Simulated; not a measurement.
Here is a crystal structure:

```yaml
crystal:
  lattice:
    - [3.92415, 0.00000, 0.00000]
    - [0.00000, 3.92415, 0.00000]
    - [0.00000, 0.00000, 3.92415]
  atoms:
    - { symbol: Al, position: [0.00000, 0.50000, 0.50000] }
    - { symbol: Al, position: [0.50000, 0.00000, 0.50000] }
    - { symbol: Al, position: [0.50000, 0.50000, 0.00000] }
    - { symbol: Cu, position: [0.00000, 0.00000, 0.00000] }
```

Before looking at a picture, describe the arrangement of atoms.

The formula is Al$_{3}$Cu. The atoms follow space group Pm-3m (No. 221); the Bravais lattice is primitive cubic. The arrangement is known as Cu₃Au (L1₂) type. The cell comprises 1 formula unit: 3 Al, 1 Cu. The Al atoms are each bonded to eight Al and four Cu in a cuboctahedral arrangement (2.77 Å to Al, 2.77 Å to Cu). Cu bonds to twelve Al in a cuboctahedral arrangement at 2.77 Å. The bonds build a three-dimensional framework.

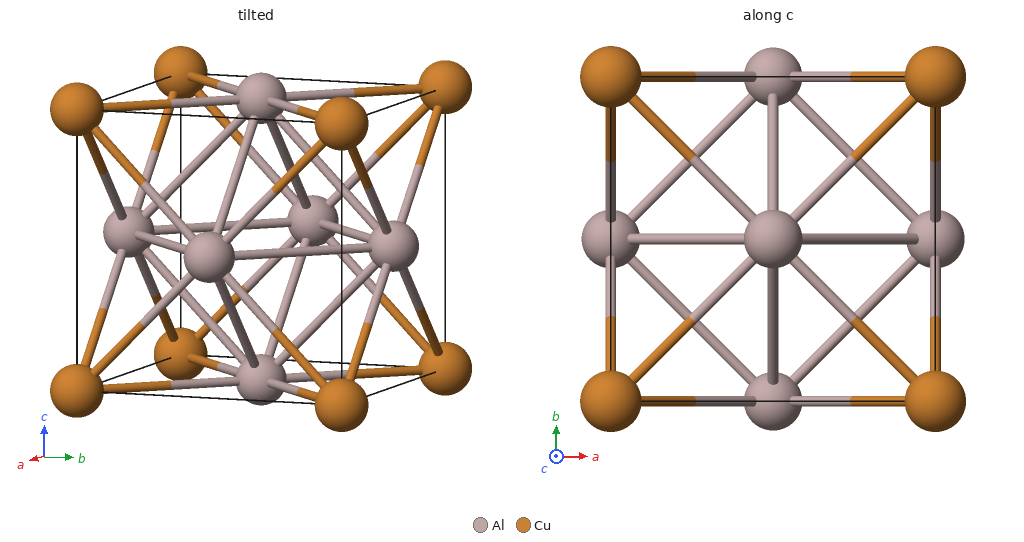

View slightly off an axis and along the c axis, drawn as a ball-and-stick model. The edges of the conventional unit cell are marked. Colours: aluminium light grey, copper orange.

Source of the structure: a structure listed in the Materials Project. Earlier steps of the study may have refined or changed the cell and positions. A calculation with the program used it as input.

Time and hardware: the r2SCAN single point behind this (4 atoms in its input) took 2.2 s of wall time on one thread of Intel Xeon 6975P-C (Granite Rapids), with a peak memory of 0.48 GiB. The command was `dft run input.yaml --threads 1 --pin off --max-ram 2560MiB --backend cpu --events-out ev --progress --plain --runs-dir out`. The host was shared, so the time is rough. The program was a development build.
